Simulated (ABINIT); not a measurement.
# Li3OBr (Pm-3m): G0W0 in ABINIT against the plane-wave cutoff, part 2 of 2

How does the gap of Li3OBr (Pm-3m) converge in the plane-wave cutoff?

ABINIT 10.8.3; LDA and many-body steps on it, plane waves. Known limits of the many-body steps: not at the basis limit; no spin-orbit coupling; coarse k mesh.

So far. Step 5 (Empty states on the mesh, 2×2×2 mesh, 40 bands): On this mesh the gap is 4.252 eV. Step 6 (Screening, 2×2×2 mesh, 36 bands, screening to 106.1 eV): Local fields lower ε∞ by 11 %. On a Γ-centred mesh this coarse the value itself is usually too large, while a short band sum pulls it down.

**8. Screening, 2×2×2 mesh, 36 bands, screening to 106.1 eV**

This step: RPA screening on LDA, plane waves, norm-conserving pseudopotentials.

Contents of run.abi:

```
acell 3*1.0 Angstrom
rprim 
  3.948643000000 0.000000000000 0.000000000000
  0.000000000000 3.948643000000 0.000000000000
  0.000000000000 0.000000000000 3.948643000000
ntypat 3
znucl 3 35 8
natom 5
typat 1 1 1 2 3
xred 
  0.500000000000 0.000000000000 0.000000000000
  0.000000000000 0.000000000000 0.500000000000
  0.000000000000 0.500000000000 0.000000000000
  0.500000000000 0.500000000000 0.500000000000
  0.000000000000 0.000000000000 0.000000000000
pp_dirpath "pseudos"
pseudos "Li.upf, Br.upf, O.upf"
ecut 29
ngkpt 2 2 2
nshiftk 1
shiftk 0 0 0
kptopt 1
chksymbreak 0
istwfk *1
occopt 1
irdwfk 1
optdriver 3
nband 36
ecuteps 3.9
inclvkb 2
awtr 1
symchi 1
indata_prefix "in"
outdata_prefix "out"
tmpdata_prefix "tmp"
```

Launch:

```bash
OMP_NUM_THREADS=1 mpirun -n 4 abinit run.abi > log
```

Numbers of over 12 decimals in the logs are rounded to 6 here.

Output:

```text
.Version 10.8.3 of ABINIT. v10.8.2 released Aug 2026.

 Symmetries : space group Pm -3 m (#221); Bravais cP (primitive cubic)
[... echo of the input left out ...]
== DATASET  1 ==================================================================
-   mpi_nproc: 4, omp_nthreads: 1 (-1 if OMP is not activated)

--- !DatasetInfo
iteration_state: {dtset: 1, }
dimensions: {natom: 5, nkpt: 4, mband: 36, nsppol: 1, nspinor: 1, nspden: 1, mpw: 3136, }
cutoff_energies: {ecut:  29.0, pawecutdg:  -1.0, }
electrons: {nelect:   2.20000000E+01, charge:   0.00000000E+00, occopt:   1.00000000E+00, tsmear:   1.00000000E-02, }

 SCREENING: Calculation of the susceptibility and dielectric matrices

 Based on a program developped by R.W. Godby, V. Olevano, G. Onida, and L. Reining.
 Incorporated in ABINIT by V. Olevano, G.-M. Rignanese, and M. Torrent.
.Using double precision arithmetic ; gwpc =  8

[... cell and pseudopotentials left out ...]
--------------------------------------------------------------------------------

 ==== K-mesh for the wavefunctions ====
 Number of points in the irreducible wedge :     4
[... list of points left out ...]
 Together with 48 symmetry operations and time-reversal symmetry
 yields     8 points in the full Brillouin Zone.

 ==== Q-mesh for the screening function ====
 Number of points in the irreducible wedge :     4
[... list of points left out ...]
 Together with 48 symmetry operations and time-reversal symmetry
 yields     8 points in the full Brillouin Zone.

 setmesh: FFT mesh size selected  =    25x   25x   25
          total number of points  =        15625

 vcoul_init : cutoff-mode = AUXILIARY_FUNCTION
 q-points for optical limit:   1
     1)      0.000010    0.000020    0.000030

- screening: taking advantage of time-reversal symmetry
- Maximum band index for partially occupied states nbvw = 11
- Remaining bands to be divided among processors   nbcw = 25
- Number of bands treated by each node ~6

 Number of electrons calculated from density =   22.0000; Expected =   22.0000
 average of density, n =  0.052952
 r_s =    1.6520
 omega_plasma =   22.1971 [eV]

 calculating chi0 at frequencies [eV] :
  1    0.000000E+00    0.000000E+00
  2    0.000000E+00    2.219713E+01

--------------------------------------------------------------------------------
  q-point number  1        q = ( 0.000000, 0.000000, 0.000000) [r.l.u.]
--------------------------------------------------------------------------------
[... chi0 elements left out ...]
 For q-point:  0.000010 0.000020 0.000030
  dielectric constant =   4.4700
  dielectric constant without local fields =   5.0102

  Average fulfillment of the sum rule on Im[epsilon] for q-point    1 :     35.43  [%]
[... wings left out ...]
  q-point number  2        q = ( 0.500000, 0.000000, 0.000000) [r.l.u.]
--------------------------------------------------------------------------------
[... chi0 elements left out ...]
  Average fulfillment of the sum rule on Im[epsilon] for q-point    2 :     48.83  [%]

 [... 2 further q-points ...]
```

The job ended after 5.6 s (4 MPI ranks of Arm Neoverse N1, shared host; peak memory 0.36 GiB; 22 s of CPU time).

This step gave:

```
ε∞ with local fields, on this mesh, along the program's q direction : 4.47
the same without local fields                                       : 5.010
plasma frequency                                                    : 22.20 eV
plane waves in the screening matrix                                 : 171
```

**9. 29 Ha**

The self-energy is evaluated for the states that the input lists, and the levels follow from it, in one-shot runs by the linearised quasiparticle equation.

This step: G0W0 on LDA, plane waves, norm-conserving pseudopotentials.

run.abi, as its differences from that of step 8:

```diff
@@ -26,8 +26,17 @@
 irdwfk 1
-optdriver 3
+optdriver 4
 nband 36
+gwcalctyp 0
+ecutsigx 29
+symsigma 1
+nkptgw 2
+kptgw 
+  0.5000000000 0.5000000000 0.0000000000
+  0.0000000000 0.0000000000 0.0000000000
+bdgw 
+  10 13
+  9 14
 ecuteps 3.9
-inclvkb 2
-awtr 1
-symchi 1
+irdscr 1
+ppmodel 1
 indata_prefix "in"
```

Output:

```text
.Version 10.8.3 of ABINIT. v10.8.2 released Aug 2026.

 Symmetries : space group Pm -3 m (#221); Bravais cP (primitive cubic)
[... echo of the input left out ...]
== DATASET  1 ==================================================================
-   mpi_nproc: 4, omp_nthreads: 1 (-1 if OMP is not activated)

--- !DatasetInfo
iteration_state: {dtset: 1, }
dimensions: {natom: 5, nkpt: 4, mband: 36, nsppol: 1, nspinor: 1, nspden: 1, mpw: 3136, }
cutoff_energies: {ecut:  29.0, pawecutdg:  -1.0, }
electrons: {nelect:   2.20000000E+01, charge:   0.00000000E+00, occopt:   1.00000000E+00, tsmear:   1.00000000E-02, }

 SIGMA: Calculation of the GW corrections

 Based on a program developped by R.W. Godby, V. Olevano, G. Onida, and L. Reining.
 Incorporated in ABINIT by V. Olevano, G.-M. Rignanese, and M. Torrent.
.Using double precision arithmetic ; gwpc =  8

[... cell and pseudopotentials left out ...]
--------------------------------------------------------------------------------

 ==== K-mesh for the wavefunctions ====
 Number of points in the irreducible wedge :     4
[... list of points left out ...]
 Together with 48 symmetry operations and time-reversal symmetry
 yields     8 points in the full Brillouin Zone.

 ==== Q-mesh for screening function ====
 Number of points in the irreducible wedge :     4
[... list of points left out ...]
 Together with 48 symmetry operations and time-reversal symmetry
 yields     8 points in the full Brillouin Zone.

 vcoul_init : cutoff-mode = AUXILIARY_FUNCTION
 q-points for optical limit:   1
     1)      0.000010    0.000020    0.000030
 setmesh: FFT mesh size selected  =    40x   40x   40
          total number of points  =        64000

 Number of electrons calculated from density =   22.0000; Expected =   22.0000
[...]
number of omega for Sigma on real axis              0
 max omega for Sigma on real axis  [eV]           0.00
 zcut for avoiding poles [eV]                     0.10

 EPSILON^-1 parameters (SCR file):
 dimension of the eps^-1 matrix on file            171
 dimension of the eps^-1 matrix used               171
 number of plane-waves for wavefunctions          3071
 number of bands                                    36
 number of q-points in IBZ                           4
 number of frequencies                               2
 number of real frequencies                          1
 number of imag frequencies                          1

 matrix elements of self-energy operator (all in [eV])

 Perturbative Calculation

--- !SelfEnergy_ee
iteration_state: {dtset: 1, }
kpoint     : [   0.500,    0.500,    0.000, ]
spin       : 1
KS_gap     :    4.258
QP_gap     :    6.061
Delta_QP_KS:    1.803
data: !SigmaeeData |
     Band     E0 <VxcDFT>   SigX SigC(E0)      Z dSigC/dE  Sig(E)    E-E0       E
       10   1.875 -17.928 -22.828   4.536   0.773  -0.294 -18.209  -0.282   1.593
       11   1.875 -17.928 -22.828   4.536   0.773  -0.294 -18.209  -0.282   1.593
       12   6.133  -8.594  -3.577  -3.206   0.840  -0.190  -7.072   1.522   7.655
[...]
--- !SelfEnergy_ee
iteration_state: {dtset: 1, }
kpoint     : [   0.000,    0.000,    0.000, ]
spin       : 1
KS_gap     :    4.877
QP_gap     :    6.696
Delta_QP_KS:    1.819
data: !SigmaeeData |
     Band     E0 <VxcDFT>   SigX SigC(E0)      Z dSigC/dE  Sig(E)    E-E0       E
[...]
13   8.015  -8.679  -3.734  -3.195   0.838  -0.194  -7.213   1.466   9.481
       14   8.015  -8.679  -3.734  -3.195   0.838  -0.194  -7.213   1.466   9.481

== END DATASET(S) ==============================================================
================================================================================

 -outvars: echo values of variables after computation  --------
           etotal      0.0000000000E+00
            nband          36
             nkpt           4
          spgroup         221
 [... the other variables as echoed above ...]

 Calculation completed.
```

Wall time 5.1 s (4 MPI ranks); peak memory 0.32 GiB.

This step gave:

- G0W0 gap on the points computed: 6.062 eV
- starting gap on the mesh: 4.258 eV
- k of the valence top: 0.5, 0.5, 0
- k of the conduction bottom: 0.5, 0.5, 0
- Z at the valence top: 0.773
- Z at the conduction bottom: 0.84
- least direct G0W0 gap on the computed points: 6.062 eV

The gap on the mesh goes from 4.26 eV to 6.06 eV, a correction of +1.80 eV.

**10. Screening, 2×2×2 mesh, 36 bands, screening to 106.1 eV**

This step: RPA screening on LDA, plane waves, norm-conserving pseudopotentials.

run.abi, as its differences from that of step 9:

```diff
@@ -17,3 +17,3 @@
 pseudos "Li.upf, Br.upf, O.upf"
-ecut 29
+ecut 36
 ngkpt 2 2 2
@@ -26,17 +26,8 @@
 irdwfk 1
-optdriver 4
+optdriver 3
 nband 36
-gwcalctyp 0
-ecutsigx 29
-symsigma 1
-nkptgw 2
-kptgw 
-  0.5000000000 0.5000000000 0.0000000000
-  0.0000000000 0.0000000000 0.0000000000
-bdgw 
-  10 13
-  9 14
 ecuteps 3.9
-irdscr 1
-ppmodel 1
+inclvkb 2
+awtr 1
+symchi 1
 indata_prefix "in"
```

Output:

```text
.Version 10.8.3 of ABINIT. v10.8.2 released Aug 2026.

 Symmetries : space group Pm -3 m (#221); Bravais cP (primitive cubic)
[... echo of the input left out ...]
== DATASET  1 ==================================================================
-   mpi_nproc: 4, omp_nthreads: 1 (-1 if OMP is not activated)

--- !DatasetInfo
iteration_state: {dtset: 1, }
dimensions: {natom: 5, nkpt: 4, mband: 36, nsppol: 1, nspinor: 1, nspden: 1, mpw: 4337, }
cutoff_energies: {ecut:  36.0, pawecutdg:  -1.0, }
[...]
--------------------------------------------------------------------------------
[... chi0 elements left out ...]
 For q-point:  0.000010 0.000020 0.000030
  dielectric constant =   4.4699
  dielectric constant without local fields =   5.0096

  Average fulfillment of the sum rule on Im[epsilon] for q-point    1 :     35.42  [%]
[... wings left out ...]
  q-point number  2        q = ( 0.500000, 0.000000, 0.000000) [r.l.u.]
--------------------------------------------------------------------------------
[... chi0 elements left out ...]
  Average fulfillment of the sum rule on Im[epsilon] for q-point    2 :     48.63  [%]

 [... 2 further q-points ...]
```

Run time: 6 s. Hardware: 4 MPI ranks; peak memory 0.24 GiB.

Numbers from this step:

| Quantity | Value |
| --- | --- |
| ε∞ with local fields, on this mesh, along the program's q direction | 4.470 |
| the same without local fields | 5.010 |
| plasma frequency | 22.20 eV |
| plane waves in the screening matrix | 171 |

**11. 36 Ha**

This step: G0W0 on LDA, plane waves, norm-conserving pseudopotentials.

run.abi, as its differences from that of step 10:

```diff
@@ -26,8 +26,17 @@
 irdwfk 1
-optdriver 3
+optdriver 4
 nband 36
+gwcalctyp 0
+ecutsigx 36
+symsigma 1
+nkptgw 2
+kptgw 
+  0.5000000000 0.5000000000 0.0000000000
+  0.0000000000 0.0000000000 0.0000000000
+bdgw 
+  10 13
+  9 14
 ecuteps 3.9
-inclvkb 2
-awtr 1
-symchi 1
+irdscr 1
+ppmodel 1
 indata_prefix "in"
```

Output:

```text
.Version 10.8.3 of ABINIT. v10.8.2 released Aug 2026.

 Symmetries : space group Pm -3 m (#221); Bravais cP (primitive cubic)
[... echo of the input left out ...]
== DATASET  1 ==================================================================
-   mpi_nproc: 4, omp_nthreads: 1 (-1 if OMP is not activated)

--- !DatasetInfo
iteration_state: {dtset: 1, }
dimensions: {natom: 5, nkpt: 4, mband: 36, nsppol: 1, nspinor: 1, nspden: 1, mpw: 4337, }
cutoff_energies: {ecut:  36.0, pawecutdg:  -1.0, }
[...]
Band     E0 <VxcDFT>   SigX SigC(E0)      Z dSigC/dE  Sig(E)    E-E0       E
[...]
13   8.012  -8.680  -3.736  -3.194   0.838  -0.193  -7.212   1.468   9.480
       14   8.012  -8.680  -3.736  -3.194   0.838  -0.193  -7.212   1.468   9.480

== END DATASET(S) ==============================================================
================================================================================

 -outvars: echo values of variables after computation  --------
           etotal      0.0000000000E+00
            nband          36
             nkpt           4
          spgroup         221
 [... the other variables as echoed above ...]

 Calculation completed.
```

It took 5.6 s on 4 MPI ranks; peak memory 0.23 GiB; 22 s of CPU time.

This step gave:

* G0W0 gap on the points computed: 6.055 eV
* starting gap on the mesh: 4.253 eV
* k of the valence top: 0.5, 0.5, 0
* k of the conduction bottom: 0.5, 0.5, 0
* least direct G0W0 gap on the computed points: 6.055 eV

Against the run before, the gap moves by −0.007 eV.

**12. Screening, 2×2×2 mesh, 36 bands, screening to 106.1 eV**

This step: RPA screening on LDA, plane waves, norm-conserving pseudopotentials.

run.abi, as its differences from that of step 11:

```diff
@@ -17,3 +17,3 @@
 pseudos "Li.upf, Br.upf, O.upf"
-ecut 36
+ecut 45
 ngkpt 2 2 2
@@ -26,17 +26,8 @@
 irdwfk 1
-optdriver 4
+optdriver 3
 nband 36
-gwcalctyp 0
-ecutsigx 36
-symsigma 1
-nkptgw 2
-kptgw 
-  0.5000000000 0.5000000000 0.0000000000
-  0.0000000000 0.0000000000 0.0000000000
-bdgw 
-  10 13
-  9 14
 ecuteps 3.9
-irdscr 1
-ppmodel 1
+inclvkb 2
+awtr 1
+symchi 1
 indata_prefix "in"
```

Output:

```text
.Version 10.8.3 of ABINIT. v10.8.2 released Aug 2026.

 Symmetries : space group Pm -3 m (#221); Bravais cP (primitive cubic)
[... echo of the input left out ...]
== DATASET  1 ==================================================================
-   mpi_nproc: 4, omp_nthreads: 1 (-1 if OMP is not activated)

--- !DatasetInfo
iteration_state: {dtset: 1, }
dimensions: {natom: 5, nkpt: 4, mband: 36, nsppol: 1, nspinor: 1, nspden: 1, mpw: 6031, }
cutoff_energies: {ecut:  45.0, pawecutdg:  -1.0, }
[...]
--------------------------------------------------------------------------------
[... chi0 elements left out ...]
 For q-point:  0.000010 0.000020 0.000030
  dielectric constant =   4.4698
  dielectric constant without local fields =   5.0093

  Average fulfillment of the sum rule on Im[epsilon] for q-point    1 :     35.42  [%]
[... wings left out ...]
  q-point number  2        q = ( 0.500000, 0.000000, 0.000000) [r.l.u.]
--------------------------------------------------------------------------------
[... chi0 elements left out ...]
  Average fulfillment of the sum rule on Im[epsilon] for q-point    2 :     48.68  [%]

 [... 2 further q-points ...]
```

The job ended after 7.3 s (4 MPI ranks; peak memory 0.63 GiB).

Numbers from this step:

```
ε∞ with local fields, on this mesh, along the program's q direction : 4.470
the same without local fields                                       : 5.009
plasma frequency                                                    : 22.20 eV
plane waves in the screening matrix                                 : 171
```

**13. 45 Ha**

This step: G0W0 on LDA, plane waves, norm-conserving pseudopotentials.

run.abi, as its differences from that of step 12:

```diff
@@ -26,8 +26,17 @@
 irdwfk 1
-optdriver 3
+optdriver 4
 nband 36
+gwcalctyp 0
+ecutsigx 45
+symsigma 1
+nkptgw 2
+kptgw 
+  0.5000000000 0.5000000000 0.0000000000
+  0.0000000000 0.0000000000 0.0000000000
+bdgw 
+  10 13
+  9 14
 ecuteps 3.9
-inclvkb 2
-awtr 1
-symchi 1
+irdscr 1
+ppmodel 1
 indata_prefix "in"
```

Output:

```text
.Version 10.8.3 of ABINIT. v10.8.2 released Aug 2026.

 Symmetries : space group Pm -3 m (#221); Bravais cP (primitive cubic)
[... echo of the input left out ...]
== DATASET  1 ==================================================================
-   mpi_nproc: 4, omp_nthreads: 1 (-1 if OMP is not activated)

--- !DatasetInfo
iteration_state: {dtset: 1, }
dimensions: {natom: 5, nkpt: 4, mband: 36, nsppol: 1, nspinor: 1, nspden: 1, mpw: 6031, }
cutoff_energies: {ecut:  45.0, pawecutdg:  -1.0, }
[...]
Band     E0 <VxcDFT>   SigX SigC(E0)      Z dSigC/dE  Sig(E)    E-E0       E
[...]
13   8.012  -8.680  -3.736  -3.195   0.838  -0.194  -7.215   1.465   9.477
       14   8.012  -8.680  -3.736  -3.195   0.838  -0.194  -7.215   1.465   9.477

== END DATASET(S) ==============================================================
================================================================================

 -outvars: echo values of variables after computation  --------
           etotal      0.0000000000E+00
            nband          36
             nkpt           4
          spgroup         221
 [... the other variables as echoed above ...]

 Calculation completed.
```

The job ended after 6.2 s (4 MPI ranks; peak memory 0.65 GiB; 24 s of CPU time).

This step gave:

```yaml
g0w0_gap_on_the_points_computed: 6.065 eV
starting_gap_on_the_mesh: 4.252 eV
k_of_the_valence_top: 0.5, 0.5, 0
k_of_the_conduction_bottom: 0.5, 0.5, 0
least_direct_g0w0_gap_on_the_computed_points: 6.065 eV
```

Against the run before, the gap moves by +0.010 eV.

**14. The runs together**

Times are wall times on 4 MPI ranks of Arm Neoverse N1, shared host, good to a factor of about two. A run's time includes the screening step that it read.

```tsv
run	mesh	bands	screening cutoff (eV)	DFT gap (eV)	gap on the mesh (eV)	direct (eV)	ε∞ used	time
22 Ha	2×2×2	36	106.1	4.242	6.048	6.048	4.50	9.2 s
29 Ha	2×2×2	36	106.1	4.258	6.062	6.062	4.47	11 s
36 Ha	2×2×2	36	106.1	4.253	6.055	6.055	4.47	12 s
45 Ha	2×2×2	36	106.1	4.252	6.065	6.065	4.47	14 s
```

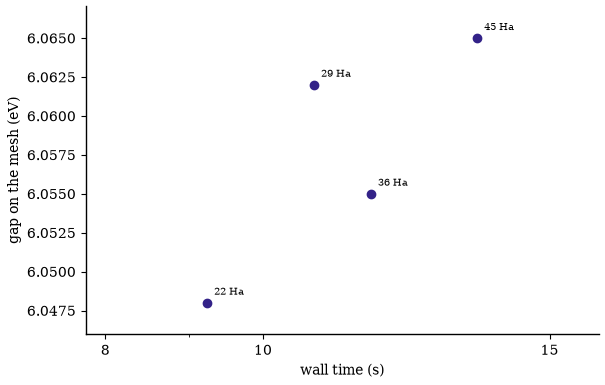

Result against wall time.

**15. What came out**

* 22 Ha: 6.048 eV
* 29 Ha: 6.062 eV
* 36 Ha: 6.055 eV
* 45 Ha: 6.065 eV
* known limits: not at the basis limit; no spin-orbit coupling; coarse k mesh

What this shows: The setting moved: plane-wave cutoff. From 22 Ha to 45 Ha the gap moves by +0.02 eV. The last step still moves it by +0.010 eV. Bands and screening cutoff are coupled, so a series along one setting does not show full convergence. Bands and cutoff are finite, so the gap is not at the basis limit. The miss can reach some tenths of an eV and take either sign; the mesh is an error of its own. In the G0W0 runs levels were corrected at 2 k points alone, so a gap called «on the mesh» is the least over those, and an edge elsewhere would be missed. The 2×2×2 mesh is coarse for this cell, which bears on the long-range parts of exchange and screening. The many-body steps are scalar-relativistic: spin-orbit coupling is not in them.

[Paths, hosts, dates, memory and timing lines, banners, echoed tables and standing remarks are left out of the program output.]

[Logs are printed without paths, hosts, clocks, repeated set-up lines and the standing remarks that a program may print on its own settings, such as how far it seeks lower states.]

[Runs of the session that timed out or met a known fault of the program may be left out.]

[Hosts, paths, dates, database ids (printed as entryN), source tags and the programs' standing remarks are cut or masked in the printed files.]

[G0W0 gaps are taken among the corrected bands and points alone; a level outside them can change the order at an edge.]

[Where the unnamed code stands beside ABINIT at settings called matched, ABINIT's density can come from a denser mesh and the files from another edition; pairs whose starting gaps differed by over 0.03 eV were left out, so agreement reads better than it is.]
